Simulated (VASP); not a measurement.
# A VASP study of EuCd2Sb2 (r2SCAN + rVV10 + U): structure first, properties next, part 5 of 12

Aim: relax EuCd2Sb2 with r2SCAN + rVV10 + U, compute its properties on that cell and hold them against experiment. The start is a computed cell from the Materials Project.

VASP 6.6.1, plane waves and PAW; the level of theory is named at each step.

Still holding for the runs below: The cell holds one magnetic atom, so no antiferromagnetic order fits into it. Experiment finds antiferromagnetic order in this phase (below 7.4 K, arxiv:1806.00559), so this ferromagnetic run describes another state.

So far, gap on the k-mesh (eV): step 2 (full relaxation (r2SCAN + rVV10 + U)) 0.202; step 3 (single point with fields (r2SCAN + rVV10 + U)) 0.202.

### Step 5. Total and projected DOS (r2SCAN + rVV10 + U)

Level of this step: r2SCAN with rVV10, DFT+U (Eu f 6 eV), spin-polarised from a ferromagnetic start; plane waves and PAW (Eu, Cd, Sb) (VASP).

Here the states are counted by energy and projected on the atoms. The mesh is finer than in the run before.

INCAR

```
SYSTEM = EuCd2Sb2
PREC = Accurate
ENCUT = 450
EDIFF = 1E-06
NELM = 150
ISMEAR = -5
SIGMA = 0.2
LREAL = .FALSE.
ALGO = Normal
METAGGA = R2SCAN
LUSE_VDW = .TRUE.
IVDW_NL = 2
BPARAM = 11.95
CPARAM = 0.0093
LASPH = .TRUE.
NBANDS = 43
ISPIN = 2
MAGMOM = 6.668 -0.009 -0.009 -0.026 -0.026
LDAU = .TRUE.
LDAUTYPE = 2
LDAUL = 3 -1 -1
LDAUU = 6 0 0
LDAUJ = 0 0 0
LDAUPRINT = 1
LMAXMIX = 6
AMIX = 0.2
BMIX = 1E-04
AMIX_MAG = 0.8
BMIX_MAG = 1E-04
LORBIT = 11
LWAVE = .FALSE.
LCHARG = .FALSE.
KPAR = 4
NEDOS = 2001
```

POSCAR

```
EuCd2Sb2
1.0
    4.7192147267      0.0000000000      0.0000000000
   -2.3596073633      4.0869598392      0.0000000000
    0.0000000000      0.0000000000      7.7228826257
Eu Cd Sb
1 2 2
Direct
    0.0000000000      0.0000000000      0.0000000000
    0.6666666700      0.3333333300      0.3670511780
    0.3333333300      0.6666666700      0.6329488220
    0.6666666700      0.3333333300      0.7531574758
    0.3333333300      0.6666666700      0.2468425242
```

KPOINTS

```
Automatic mesh
0
Gamma
8 8 5
0 0 0
```

Potentials, in the order of the species: Eu, Cd and Sb (PBE family, release 64).

Command:

```console
> mpirun -np 4 vasp_std
```

The log of the run:

```text
[... set-up lines as in an earlier step ...]
 entering main loop
       N       E                     dE             d eps       ncg     rms          rms(c)
Total rVV10 correction in eV:      1.6062076    65.9557333
Total rVV10 correction in eV:      1.6062076    65.9557333
Total rVV10 correction in eV:      1.6062076    65.9557333
Total rVV10 correction in eV:      1.6062076    65.9557333
DAV:   1     0.237370230645E+03    0.23737E+03   -0.19065E+04 10293   0.325E+03
DAV:   2    -0.909413484754E+02   -0.32831E+03   -0.29618E+03 10043   0.468E+02
DAV:   3    -0.133177938325E+03   -0.42237E+02   -0.41334E+02  9761   0.121E+02
DAV:   4    -0.137982798270E+03   -0.48049E+01   -0.47677E+01 13106   0.283E+01
DAV:   5    -0.138371731956E+03   -0.38893E+00   -0.38836E+00 12424   0.997E+00    0.685E+01
Total rVV10 correction in eV:      1.6070889    65.9557328
Total rVV10 correction in eV:      1.6070889    65.9557328
Total rVV10 correction in eV:      1.6070889    65.9557328
Total rVV10 correction in eV:      1.6070889    65.9557328
DAV:   6    -0.132028817204E+03    0.63429E+01   -0.11835E+01 10130   0.493E+01    0.385E+01
Total rVV10 correction in eV:      1.6142093    65.9557328
Total rVV10 correction in eV:      1.6142093    65.9557328
Total rVV10 correction in eV:      1.6142093    65.9557328
Total rVV10 correction in eV:      1.6142093    65.9557328
DAV:   7    -0.132246676975E+03   -0.21786E+00   -0.16508E+00 11216   0.104E+01    0.224E+01
Total rVV10 correction in eV:      1.6242278    65.9557328
Total rVV10 correction in eV:      1.6242278    65.9557328
Total rVV10 correction in eV:      1.6242278    65.9557328
Total rVV10 correction in eV:      1.6242278    65.9557328
DAV:   8    -0.132223253728E+03    0.23423E-01   -0.49116E-01 12253   0.112E+01    0.126E+01
Total rVV10 correction in eV:      1.6363720    65.9557328
Total rVV10 correction in eV:      1.6363720    65.9557328
Total rVV10 correction in eV:      1.6363720    65.9557328
Total rVV10 correction in eV:      1.6363720    65.9557328
DAV:   9    -0.132190088907E+03    0.33165E-01   -0.41355E-01 11103   0.118E+01    0.829E+00
Total rVV10 correction in eV:      1.6436201    65.9557328
Total rVV10 correction in eV:      1.6436201    65.9557328
Total rVV10 correction in eV:      1.6436201    65.9557328
Total rVV10 correction in eV:      1.6436201    65.9557328
DAV:  10    -0.132210837775E+03   -0.20749E-01   -0.10354E-01 12176   0.257E+00    0.563E+00
Total rVV10 correction in eV:      1.6433508    65.9557328
Total rVV10 correction in eV:      1.6433508    65.9557328
Total rVV10 correction in eV:      1.6433508    65.9557328
Total rVV10 correction in eV:      1.6433508    65.9557328
DAV:  11    -0.132206844327E+03    0.39934E-02   -0.33833E-02 11172   0.360E+00    0.222E+00
Total rVV10 correction in eV:      1.6442557    65.9557328
Total rVV10 correction in eV:      1.6442557    65.9557328
Total rVV10 correction in eV:      1.6442557    65.9557328
Total rVV10 correction in eV:      1.6442557    65.9557328
DAV:  12    -0.132208908693E+03   -0.20644E-02   -0.49054E-03 12976   0.767E-01    0.951E-01
Total rVV10 correction in eV:      1.6441514    65.9557328
Total rVV10 correction in eV:      1.6441514    65.9557328
Total rVV10 correction in eV:      1.6441514    65.9557328
Total rVV10 correction in eV:      1.6441514    65.9557328
DAV:  13    -0.132209040195E+03   -0.13150E-03   -0.10547E-03 11360   0.473E-01    0.959E-01
Total rVV10 correction in eV:      1.6441432    65.9557328
Total rVV10 correction in eV:      1.6441432    65.9557328
Total rVV10 correction in eV:      1.6441432    65.9557328
Total rVV10 correction in eV:      1.6441432    65.9557328
DAV:  14    -0.132209024648E+03    0.15546E-04   -0.42802E-04 12232   0.306E-01    0.359E-01
Total rVV10 correction in eV:      1.6436799    65.9557328
Total rVV10 correction in eV:      1.6436799    65.9557328
Total rVV10 correction in eV:      1.6436799    65.9557328
Total rVV10 correction in eV:      1.6436799    65.9557328
DAV:  15    -0.132208974748E+03    0.49900E-04   -0.25879E-04 10456   0.127E-01    0.202E-01
Total rVV10 correction in eV:      1.6436266    65.9557328
Total rVV10 correction in eV:      1.6436266    65.9557328
Total rVV10 correction in eV:      1.6436266    65.9557328
Total rVV10 correction in eV:      1.6436266    65.9557328
DAV:  16    -0.132208978319E+03   -0.35702E-05   -0.31984E-05 11320   0.308E-02    0.763E-02
Total rVV10 correction in eV:      1.6436923    65.9557328
Total rVV10 correction in eV:      1.6436923    65.9557328
Total rVV10 correction in eV:      1.6436923    65.9557328
Total rVV10 correction in eV:      1.6436923    65.9557328
DAV:  17    -0.132208976028E+03    0.22909E-05   -0.91527E-06 10885   0.423E-02    0.312E-02
Total rVV10 correction in eV:      1.6437389    65.9557328
Total rVV10 correction in eV:      1.6437389    65.9557328
Total rVV10 correction in eV:      1.6437389    65.9557328
Total rVV10 correction in eV:      1.6437389    65.9557328
DAV:  18    -0.132208976020E+03    0.76825E-08   -0.71108E-06 11349   0.403E-02
Total rVV10 correction in eV:      1.6437031    65.9557328
Total rVV10 correction in eV:      1.6437031    65.9557328
Total rVV10 correction in eV:      1.6437031    65.9557328
Total rVV10 correction in eV:      1.6437031    65.9557328
Total rVV10 correction in eV:      1.6437216    65.9557328
Total rVV10 correction in eV:      1.6437216    65.9557328
Total rVV10 correction in eV:      1.6437216    65.9557328
Total rVV10 correction in eV:      1.6437216    65.9557328
   1 F= -.13220898E+03 E0= -.13220898E+03  d E =0.000000E+00  mag=     7.0000
```

Wall time 5 min (4 MPI ranks of Intel Xeon 6975P-C (Granite Rapids), shared host); peak memory 3.2 GiB; 20 min of CPU time.

From OUTCAR (step 5):

```text
   k-points           NKPTS =     40   k-points in BZ     NKDIM =     40   number of bands    NBANDS=     43

   NELECT =      51.0000    total number of electrons

atom =   1  type =  1  l = 3

 onsite density matrix

spin component  1

  0.9782  0.0000 -0.0000 -0.0011 -0.0000  0.0000 -0.0000
  0.0000  0.9785 -0.0000 -0.0000  0.0012  0.0000 -0.0000
 -0.0000 -0.0000  0.9786 -0.0000  0.0000  0.0012  0.0000
 -0.0011 -0.0000 -0.0000  0.9798 -0.0000 -0.0000 -0.0000
 -0.0000  0.0012  0.0000 -0.0000  0.9786  0.0000 -0.0000
  0.0000  0.0000  0.0012 -0.0000  0.0000  0.9785  0.0000
 -0.0000 -0.0000  0.0000 -0.0000 -0.0000  0.0000  0.9800

spin component  2

  0.0008 -0.0000 -0.0000  0.0007 -0.0000 -0.0000  0.0000
 -0.0000  0.0013  0.0000 -0.0000 -0.0002 -0.0000  0.0000
 -0.0000  0.0000  0.0006 -0.0000  0.0000 -0.0002  0.0000
  0.0007 -0.0000 -0.0000  0.0006 -0.0000 -0.0000  0.0000
 -0.0000 -0.0002  0.0000 -0.0000  0.0006 -0.0000 -0.0000
 -0.0000 -0.0000 -0.0002 -0.0000 -0.0000  0.0013 -0.0000
  0.0000  0.0000  0.0000  0.0000 -0.0000 -0.0000  0.0004

 occupancies and eigenvectors

  o =  0.0001  v =  0.0000  0.0000  0.0000  0.0000  0.0000  0.0000  0.0000 -0.6585  0.0000 -0.0000  0.7525 -0.0000  0.0000 -0.0000      0.0000  0.0000  0.0000  0.0000  0.0000  0.0000  0.0000  0.0000  0.0000  0.0000  0.0000  0.0000  0.0000  0.0000
  o =  0.0004  v =  0.0000  0.0000  0.0000  0.0000  0.0000  0.0000  0.0000 -0.0000  0.0000 -0.0000 -0.0000  0.0000 -0.0000  1.0000      0.0000  0.0000  0.0000  0.0000  0.0000  0.0000  0.0000  0.0000  0.0000  0.0000  0.0000  0.0000  0.0000  0.0000
  o =  0.0005  v =  0.0000  0.0000  0.0000  0.0000  0.0000  0.0000  0.0000  0.0000 -0.1137  0.8608  0.0000 -0.4446  0.2201  0.0000      0.0000  0.0000  0.0000  0.0000  0.0000  0.0000  0.0000  0.0000  0.0000  0.0000  0.0000  0.0000  0.0000  0.0000
  o =  0.0005  v =  0.0000  0.0000  0.0000  0.0000  0.0000  0.0000  0.0000 -0.0000 -0.2201 -0.4446 -0.0000 -0.8608 -0.1137  0.0000      0.0000  0.0000  0.0000  0.0000  0.0000  0.0000  0.0000  0.0000  0.0000  0.0000  0.0000  0.0000  0.0000  0.0000
  o =  0.0014  v =  0.0000  0.0000  0.0000  0.0000  0.0000  0.0000  0.0000  0.0000 -0.4269 -0.2224  0.0000  0.1092  0.8697 -0.0000      0.0000  0.0000  0.0000  0.0000  0.0000  0.0000  0.0000  0.0000  0.0000  0.0000  0.0000  0.0000  0.0000  0.0000
  o =  0.0014  v =  0.0000  0.0000  0.0000  0.0000  0.0000  0.0000  0.0000 -0.0000 -0.8697  0.1092 -0.0000  0.2224 -0.4269 -0.0000      0.0000  0.0000  0.0000  0.0000  0.0000  0.0000  0.0000  0.0000  0.0000  0.0000  0.0000  0.0000  0.0000  0.0000
  o =  0.0014  v =  0.0000  0.0000  0.0000  0.0000  0.0000  0.0000  0.0000  0.7525 -0.0000  0.0000  0.6585  0.0000 -0.0000  0.0000      0.0000  0.0000  0.0000  0.0000  0.0000  0.0000  0.0000  0.0000  0.0000  0.0000  0.0000  0.0000  0.0000  0.0000
  o =  0.9773  v = -0.0000 -0.3346 -0.6057  0.0000  0.3111  0.6514  0.0000  0.0000  0.0000  0.0000  0.0000  0.0000  0.0000  0.0000      0.0000  0.0000  0.0000  0.0000  0.0000  0.0000  0.0000  0.0000  0.0000  0.0000  0.0000  0.0000  0.0000  0.0000
  o =  0.9773  v = -0.0000  0.6514 -0.3111  0.0000 -0.6057  0.3346 -0.0000  0.0000  0.0000  0.0000  0.0000  0.0000  0.0000  0.0000      0.0000  0.0000  0.0000  0.0000  0.0000  0.0000  0.0000  0.0000  0.0000  0.0000  0.0000  0.0000  0.0000  0.0000
  o =  0.9777  v = -0.8852 -0.0000 -0.0000 -0.4652 -0.0000 -0.0000 -0.0000  0.0000  0.0000  0.0000  0.0000  0.0000  0.0000  0.0000      0.0000  0.0000  0.0000  0.0000  0.0000  0.0000  0.0000  0.0000  0.0000  0.0000  0.0000  0.0000  0.0000  0.0000
  o =  0.9798  v =  0.0000  0.3111 -0.6514 -0.0000  0.3346 -0.6057  0.0000  0.0000  0.0000  0.0000  0.0000  0.0000  0.0000  0.0000      0.0000  0.0000  0.0000  0.0000  0.0000  0.0000  0.0000  0.0000  0.0000  0.0000  0.0000  0.0000  0.0000  0.0000
  o =  0.9798  v =  0.0000 -0.6057 -0.3346 -0.0000 -0.6514 -0.3111 -0.0000  0.0000  0.0000  0.0000  0.0000  0.0000  0.0000  0.0000      0.0000  0.0000  0.0000  0.0000  0.0000  0.0000  0.0000  0.0000  0.0000  0.0000  0.0000  0.0000  0.0000  0.0000
  o =  0.9800  v = -0.0000 -0.0000  0.0000 -0.0000 -0.0000  0.0000  1.0000  0.0000  0.0000  0.0000  0.0000  0.0000  0.0000  0.0000      0.0000  0.0000  0.0000  0.0000  0.0000  0.0000  0.0000  0.0000  0.0000  0.0000  0.0000  0.0000  0.0000  0.0000
  o =  0.9803  v = -0.4652 -0.0000 -0.0000  0.8852 -0.0000 -0.0000 -0.0000  0.0000  0.0000  0.0000  0.0000  0.0000  0.0000  0.0000      0.0000  0.0000  0.0000  0.0000  0.0000  0.0000  0.0000  0.0000  0.0000  0.0000  0.0000  0.0000  0.0000  0.0000

 E-fermi :   4.0080

 spin component 1
 k-point     1 :       0.0000    0.0000    0.0000
  band No.  band energies     occupation
    ...
     25       2.3505      1.00000
     26       2.3505      1.00000
     27       3.9229      1.00000
     28       4.0013      1.00000
     29       4.0013      1.00000
     30       4.2985      0.00000
     31       4.8926      0.00000
     32       5.6923      0.00000
     33       5.9736      0.00000
     34       5.9736      0.00000
    ...

 k-point     2 :       0.1250    0.0000    0.0000
  band No.  band energies     occupation
    ...
     25       2.2436      1.00000
     26       2.3701      1.00000
     27       2.8740      1.00000
     28       3.6111      1.00000
     29       3.7208      1.00000
     30       4.8268      0.00000
     31       5.3544      0.00000
     32       5.9551      0.00000
     33       6.5094      0.00000
     34       6.6741      0.00000
    ...

  Total       -0.0758403     -0.0758403     -0.0077469     -0.0000000      0.0000000     -0.0000000
  in kB       -0.8157579     -0.8157579     -0.0833277     -0.0000000      0.0000000     -0.0000000
  external PRESSURE =      -0.5716145 kB  Pullay stress =       0.0000000 kB

 POSITION                                       TOTAL-FORCE (eV/Angst)
 -----------------------------------------------------------------------------------
      0.00000      0.00000      0.00000         0.000000      0.000000      0.000000
      2.35961      1.36232      2.83469        -0.000000      0.000000      0.003694
     -0.00000      2.72464      4.88819         0.000000      0.000000     -0.003694
      2.35961      1.36232      5.81655        -0.000000     -0.000000     -0.000547
     -0.00000      2.72464      1.90634         0.000000      0.000000      0.000547
 -----------------------------------------------------------------------------------
    total drift:                                0.000000      0.000000      0.000000

  FREE ENERGIE OF THE ION-ELECTRON SYSTEM (eV)
  ---------------------------------------------------
  free  energy   TOTEN  =      -132.2089760201 eV

  energy  without entropy=     -132.2089760201  energy(sigma->0) =     -132.20897602

 magnetization (x)
# of ion       s       p       d       f       tot
--------------------------------------------------
    1       -0.025  -0.195   0.049   6.840   6.668
    2       -0.003  -0.005  -0.001   0.000  -0.009
    3       -0.003  -0.005  -0.001   0.000  -0.009
    4       -0.006  -0.020   0.001   0.000  -0.025
    5       -0.006  -0.020   0.001   0.000  -0.025
--------------------------------------------------
tot         -0.042  -0.246   0.049   6.840   6.600

[... 6 parts as in an earlier step ...]

[... 15 further parts left out ...]
```

This step gave:

```
irreducible k-points                              : 40
free energy (TOTEN)                               : -132.2090 eV
Fermi energy                                      : 4.008 eV
pressure                                          : -0.05716 GPa
moment of the cell, from the last line of the log : 7 μB
conduction bottom at k                            : 0, 0, 0.2
least direct gap at k                             : 0, 0, 0
gap on the k-mesh                                 : 0.2016 eV
least direct gap on the k-mesh                    : 0.2972 eV
```

The density of states has structure finer than the step of the table below, so its rows give means over 1 eV, whole bins alone (the curve runs from -8.61 to 3.68 eV). Peaks (eV: height): total up -8.3: 5.97, -1.9: 10.0, -1.7: 39.9; total down -8.3: 7.45, -4.4: 2.62, -2.5: 2.61, -1.5: 2.61; Eu f up -1.9: 6.59, -1.7: 37.7; Cd d up -8.3: 2.89; Cd d down -8.3: 3.62.

States under -8.6 eV and over 3.7 eV are left out, among them most of the Cd d (centred near -9.4 eV) states; flat bands give spikes narrower than the energy grid, so sums over such rows miss the true count of states. Table of density of states by energy, zero at the valence-band top; means over each step; values in states/eV/cell:

```tsv
energy (eV)	total up	total down	Eu f up	Cd d up	Cd d down	Sb s up	Sb s down
-8	0.850	0.912	3.6e-4	0.419	0.449	0.222	0.241
-7	0	0	0	0	0	0	0
-6	0	0	0	0	0	0	0
-5	1.15	1.05	0.00290	0.0266	0.0243	0.0351	0.0320
-4	0.692	0.791	0.00614	0.0191	0.0221	0.0358	0.0460
-3	1.40	1.12	0.0497	0.0243	0.0195	0.0119	0.0104
-2	5.79	1.92	3.94	0.0543	0.0558	0.00937	0.0110
-1	1.41	1.09	0.424	0.0387	0.0447	0.00489	0.00236
0	0.0754	0.0380	0.00689	0.00298	0.00167	9.1e-4	5.8e-4
1	0.982	0.595	0.00496	0.0200	0.0141	0.0267	0.0179
2	2.05	1.75	0.0113	0.0325	0.0312	0.0775	0.0709
3	2.08	1.86	0.0105	0.0351	0.0381	0.0463	0.0483
```

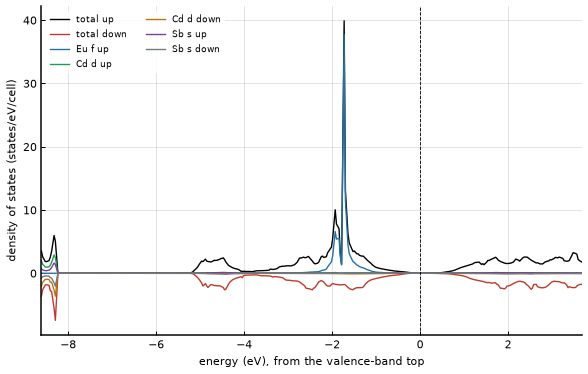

Density of states against energy. Down spins are drawn negative.

The gap on this mesh is 0.20 eV.

(Part 5 of 12 ends here.)

[Lines on the potential files, build, host, timing and source positions are cut from VASP's logs without a mark.]

[Logs are printed without paths, hosts, clocks, repeated set-up lines and the standing remarks that a program may print on its own settings, such as how far it seeks lower states.]

[Hosts, paths, dates, database ids (printed as entryN), source tags and the programs' standing remarks are cut or masked in the printed files.]

[A measured line is paired with the nearest computed mode of its activity, which favours agreement.]

[In band tables of VASP the shares of atoms and orbitals are scaled to a sum of 1 inside the atoms' spheres.]
